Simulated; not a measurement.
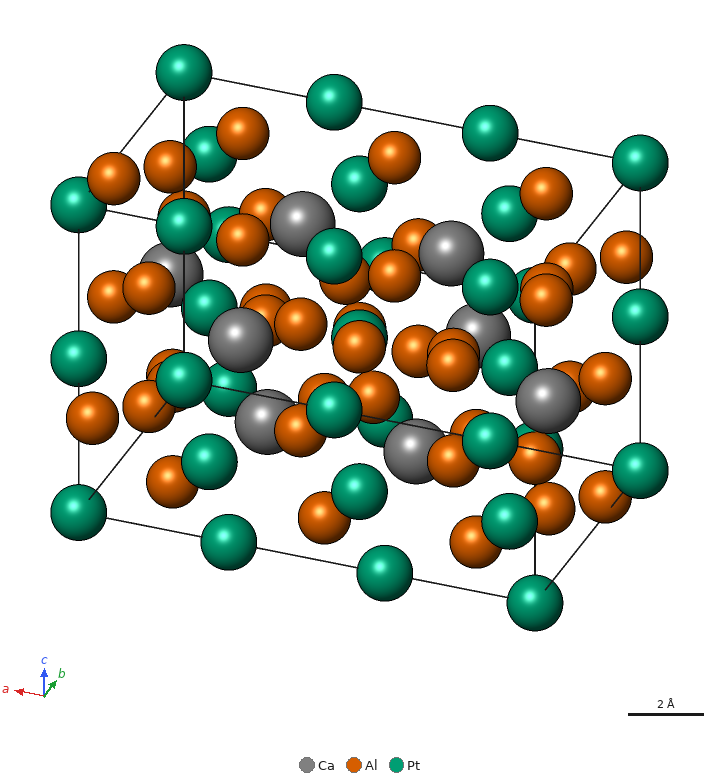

Fig. 1: The structure as given in the input (spheres-only view of the cell 2 times as large as that of the calculation, set on its symmetry axes, seen at an oblique angle).

# Field-gradient calculation of Ca$_{2}$Al$_{9}$Pt$_{3}$ (part 1 of 2)

Ca$_{2}$Al$_{9}$Pt$_{3}$ (28 atoms in the cell), computed with DFT, r2SCAN, plane-wave PAW, default files, scalar-relativistic, no spin polarisation.

It belongs to a series of runs on one base structure; here: functional r2SCAN at the relaxed positions. Figures and captions count atoms from 1; the log counts them from 0 in places.

## Input file
```yaml
crystal:
  lattice:
    - [6.55245, -3.80835, 0.0]
    - [6.55245, 3.80835, 0.0]
    - [0.0, 0.0, 9.4788]
  atoms:
    - { symbol: Ca, position: [0.0036485748, 0.6703544437, 0.25] }
    - { symbol: Ca, position: [0.9963514252, 0.3296455563, 0.75] }
    - { symbol: Ca, position: [0.6703544437, 0.0036485748, 0.75] }
    - { symbol: Ca, position: [0.3296455563, 0.9963514252, 0.25] }
    - { symbol: Al, position: [2.87251e-05, 0.3347325568, 0.0769938327] }
    - { symbol: Al, position: [0.9999712749, 0.6652674432, 0.5769938327] }
    - { symbol: Al, position: [0.3347325568, 2.87251e-05, 0.9230061673] }
    - { symbol: Al, position: [0.6652674432, 0.9999712749, 0.4230061673] }
    - { symbol: Al, position: [0.9999712749, 0.6652674432, 0.9230061673] }
    - { symbol: Al, position: [2.87251e-05, 0.3347325568, 0.4230061673] }
    - { symbol: Al, position: [0.6652674432, 0.9999712749, 0.0769938327] }
    - { symbol: Al, position: [0.3347325568, 2.87251e-05, 0.5769938327] }
    - { symbol: Al, position: [0.6597660441, 0.5453748726, 0.25] }
    - { symbol: Al, position: [0.3402339559, 0.4546251274, 0.75] }
    - { symbol: Al, position: [0.5453748726, 0.6597660441, 0.75] }
    - { symbol: Al, position: [0.4546251274, 0.3402339559, 0.25] }
    - { symbol: Al, position: [0.6673198747, 0.3326801253, 0.5577651466] }
    - { symbol: Al, position: [0.3326801253, 0.6673198747, 0.0577651466] }
    - { symbol: Al, position: [0.3326801253, 0.6673198747, 0.4422348534] }
    - { symbol: Al, position: [0.6673198747, 0.3326801253, 0.9422348534] }
    - { symbol: Al, position: [0.8689763284, 0.1310236716, 0.25] }
    - { symbol: Al, position: [0.1310236716, 0.8689763284, 0.75] }
    - { symbol: Pt, position: [0.3290544676, 0.3290544676, 0.0] }
    - { symbol: Pt, position: [0.6709455324, 0.6709455324, 0.5] }
    - { symbol: Pt, position: [0.6709455324, 0.6709455324, 0.0] }
    - { symbol: Pt, position: [0.3290544676, 0.3290544676, 0.5] }
    - { symbol: Pt, position: [0.0, 0.0, 0.0] }
    - { symbol: Pt, position: [0.0, 0.0, 0.5] }
kpoints:
  mp_grid: { grid: [5, 5, 4] }
scf:
  occupations: { method: fermi_dirac, width: 0.05 }
hamiltonian:
  xc: r2scan
  pseudopotentials: { kind: paw }
output:
  forces: true
  stress: true
  populations: true
  efg:
    quadrupole_moments_barn: { Ca: -0.0408, Al: 0.1466 }
    contact_densities: true
```

Launched with:
```bash
dft run input.yaml --threads 2 --pin off --max-ram 5120MiB --backend cpu --events-out ev --progress --plain --runs-dir out
```

## What the program printed
```
Pt: output.efg is read without spin–orbit coupling, which moves field gradients at and beside such atoms by some per cent and up to a factor of two; PAW files take it under magnetization.noncollinear and magnetization.spin_orbit
Engine: dft, x86_64-unknown-linux-gnu
Pseudopotentials: kind: paw
Pseudopotential: Ca, paw, valence charge 10, recommended cutoff 500 eV (meta_gga), Ca.paw
Pseudopotential: Al, paw, valence charge 3, recommended cutoff 500 eV (meta_gga), Al.paw
Pseudopotential: Pt, paw, valence charge 18, recommended cutoff 500 eV (meta_gga), Pt.paw
Functional definition: r2SCAN
  parameter k0 = 0.174
  parameter k1 = 0.065
  parameter a1 = 4.9479
  exchange = r2scan_x(k0 = k0, k1 = k1, a1 = a1)
  correlation = r2scan_c
Crystal: 28 atoms, lattice volume = 473.068 Å³
Basis set: ecut = 500 eV, 11997 PW (Γ), exchange–correlation on 240×240×288 points (64 copies of the dense FFT grid, shifted against one another)
Bands: 129, of which v1, the nominal top of the filled ones, is band 101 counted from 1 (100 counted from 0)
Symmetry: 8 space group operations
Space group: Cmcm (ITA 63), of the structure as read, at distance tolerance 7.8e-5 Å
k-points: 27 of 100
Non-local potential: Ca, projectors of the file, l = 0: 3, l = 1: 2, l = 2: 2
Non-local potential: Al, projectors of the file, l = 0: 2, l = 1: 2, l = 2: 1
Non-local potential: Pt, projectors of the file, l = 0: 3, l = 1: 2, l = 2: 2, l = 3: 1
PAW form: soft (Blöchl's): semilocal exchange-correlation on the pseudo side does not see the compensation charge
PAW frozen core: Ca, regenerated for the run's functional (the file was generated under x = pbe(κ = 0.804, μ = 0.2195149727645171), c = pbe(β = 0.06672455060314922))
PAW frozen core: Al, regenerated for the run's functional (the file was generated under x = pbe(κ = 0.804, μ = 0.2195149727645171), c = pbe(β = 0.06672455060314922))
PAW frozen core: Pt, regenerated for the run's functional (the file was generated under x = pbe(κ = 0.804, μ = 0.2195149727645171), c = pbe(β = 0.06672455060314922))
PAW one-centre angular grid: Ca, 302 points (default); XC on 160 Gauss nodes
PAW one-centre angular grid: Al, 302 points (default); XC on 160 Gauss nodes
PAW one-centre angular grid: Pt, 590 points (default); XC on 160 Gauss nodes
Initial density: superposition of atomic densities (neutral atoms: chi_scale 0, normalization atom), corrected by the library's trained network
Initial wavefunctions: pseudopotential atomic-orbital guess
Functional: x = r2scan, c = r2scan; τ floored in thin density (d = 2e-4 eV/Å³)
SCF iter   1: F=—  HF=-92258.872306 eV  |F-HF|=—  |Δ(HF+E_count)|=         —  Δρ=1.10e-2  dr2=1.16e0  dr2_τ=3.23e-1  ethr=1.77e-3  ⟨swp⟩=7.0  Hψ=14457  notcnv=0  defer=321
preconditioner: auto → Kerker (q_TF=auto, 2.368 Å⁻¹)  [metal: Δε(μ)=0.049 eV  Ē_g=7.532 eV  σ=0.050 eV  W_gap=0.23  n_scr=108 (ndim 8)  ℏωp=18.9 eV  f_vac=0.000  D(μ)=5.27/eV (n_scr^D=22)]
SCF iter   2: F=—  HF=-92259.148519 eV  |F-HF|=—  |Δ(HF+E_count)|=   2.76e-1  Δρ=3.85e-3  dr2=9.64e-2  dr2_τ=3.94e-2  ethr=5.72e-4  ⟨swp⟩=2.0  Hψ=5380  notcnv=0  defer=497
SCF iter   3: F=—  HF=-92259.146373 eV  |F-HF|=—  |Δ(HF+E_count)|=   2.15e-3  Δρ=2.25e-3  dr2=3.31e-2  dr2_τ=5.05e-4  ethr=4.77e-5  ⟨swp⟩=1.7  Hψ=3029  notcnv=0  defer=497
SCF iter   4: F=—  HF=-92259.141696 eV  |F-HF|=—  |Δ(HF+E_count)|=   4.68e-3  Δρ=3.96e-4  dr2=8.35e-4  dr2_τ=5.41e-5  ethr=1.64e-5  ⟨swp⟩=2.1  Hψ=4888  notcnv=0  defer=497
SCF iter   5: F=—  HF=-92259.141850 eV  |F-HF|=—  |Δ(HF+E_count)|=   1.54e-4  Δρ=6.89e-5  dr2=5.72e-5  dr2_τ=3.55e-6  ethr=4.13e-7  ⟨swp⟩=2.4  Hψ=4813  notcnv=0  defer=497
SCF iter   6: F=—  HF=-92259.141381 eV  |F-HF|=—  |Δ(HF+E_count)|=   4.69e-4  Δρ=2.41e-5  dr2=5.77e-6  dr2_τ=3.03e-7  ethr=2.83e-8  ⟨swp⟩=2.0  Hψ=5372  notcnv=0  defer=497
SCF iter   7: F=—  HF=-92259.141381 eV  |F-HF|=—  |Δ(HF+E_count)|=   1.51e-9  Δρ=1.33e-5  dr2=1.50e-6  dr2_τ=2.49e-7  ethr=2.86e-9  ⟨swp⟩=2.0  Hψ=4656  notcnv=0  defer=497
SCF iter   8: F=-92259.141381 eV  HF=-92259.141381 eV  |F-HF|=7.55e-9  |Δ(HF+E_count)|=   1.73e-7  Δρ=3.61e-6  dr2=7.79e-8  dr2_τ=9.61e-9  ethr=4.95e-11  ⟨swp⟩=12.5  Hψ=19990  notcnv=0
SCF 1 converged in 8 iterations: F = -92259.141381 eV  dr2 = 7.79e-8
  greatest PAW one-centre occupation: 1.000 electrons in one spin orbital (limit 2), on the Pt atom at site 24 (counted from 0), in its partial waves of l = 0
SCF converged after 8 iterations
Free energy (F): -92259.141381 eV
Harris-Foulkes:  -92259.141381 eV  (|F-HF|=7.55e-9)
Internal energy: -92259.096571 eV  (E = F + TS)
E sigma→0 (E₀):  -92259.118976 eV
Entropy (-TS):   -0.044810 eV (-1.600 meV/atom)
Fermi energy:    11.341873 eV
--- Per-component energies (eV) ---
  E_band       = -2336.212305
  E_kinetic    = 5379.011081
  E_local      = -19529.077650  (includes V_loc(G=0)·N_el)
  E_nonlocal   = 1614.394414
  E_hartree    = 7740.839640
  E_xc         = -2730.018079
  E_vxc        = -3396.846031  (∫ρ·V_xc dr)
  E_paw        = -68846.188257  (= ΣΔE_a)
  E_vpaw       = -2088.345890  (= ΣTr[D̂ρ^β])
  E_aug_tail   = 0.000858  (compensation charges beyond the density's cutoff)
  E_vtau       = 202.973485  (kinetic-family band-sum trace: ∫τ·v_τ [+ j·A + Jᵃ·Aᵃ] dr)
  E_ewald      = -15884.705006
  E_core_change = -3.353573  (= ΣΔE_core)
  E_smearing   = -0.044810  (= −TS)
  E_closure    = -0.000000  (closes the sum)
  Σ components = -92259.141381   (vs F -92259.141381, Δ=0.00e0)
--- Forces (eV/Å), atoms counted from 1 ---
  atom   1  Ca    -0.00812596     0.00841866    -0.00000000
  atom   2  Ca     0.00812596    -0.00841866     0.00000000
  atom   3  Ca    -0.00812596    -0.00841866    -0.00000000
  atom   4  Ca     0.00812596     0.00841866     0.00000000
  atom   5  Al    -0.04903131     0.02782699    -0.10150695
  atom   6  Al     0.04903131    -0.02782699    -0.10150695
  atom   7  Al    -0.04903131    -0.02782699     0.10150695
  atom   8  Al     0.04903131     0.02782699     0.10150695
  atom   9  Al     0.04903131    -0.02782699     0.10150695
  atom  10  Al    -0.04903131     0.02782699     0.10150695
  atom  11  Al     0.04903131     0.02782699    -0.10150695
  atom  12  Al    -0.04903131    -0.02782699    -0.10150695
  atom  13  Al    -0.01470839    -0.04008969     0.00000000
  atom  14  Al     0.01470839     0.04008969    -0.00000000
  atom  15  Al    -0.01470839     0.04008969     0.00000000
  atom  16  Al     0.01470839    -0.04008969    -0.00000000
  atom  17  Al    -0.00000000     0.05172119    -0.11941658
  atom  18  Al     0.00000000    -0.05172119    -0.11941658
  atom  19  Al    -0.00000000    -0.05172119     0.11941658
  atom  20  Al    -0.00000000     0.05172119     0.11941658
  atom  21  Al    -0.00000000     0.02742160    -0.00000000
  atom  22  Al     0.00000000    -0.02742160     0.00000000
  atom  23  Pt     0.01224997     0.00000000    -0.00000000
  atom  24  Pt    -0.01224997     0.00000000    -0.00000000
  atom  25  Pt    -0.01224997     0.00000000     0.00000000
  atom  26  Pt     0.01224997     0.00000000     0.00000000
  atom  27  Pt     0.00000000     0.00000000     0.00000000
  atom  28  Pt     0.00000000     0.00000000     0.00000000
  max |Σ_I F_I| component: 2.95e-17 eV/Å
--- Stress (GPa, compression-positive) ---
        0.240876      -0.000000      -0.000000
       -0.000000       0.173385      -0.000000
       -0.000000      -0.000000      -0.105682
  P = ⅓ Tr σ = 0.1029 GPa (1.029 kbar)
```

The run behind this (28 atoms in its input) took 2 min of wall time on 2 threads of Intel Xeon Platinum 8259CL (Skylake/Cascade Lake), with a peak memory of 2.9 GiB. The host was shared with other jobs. The program was a development build.
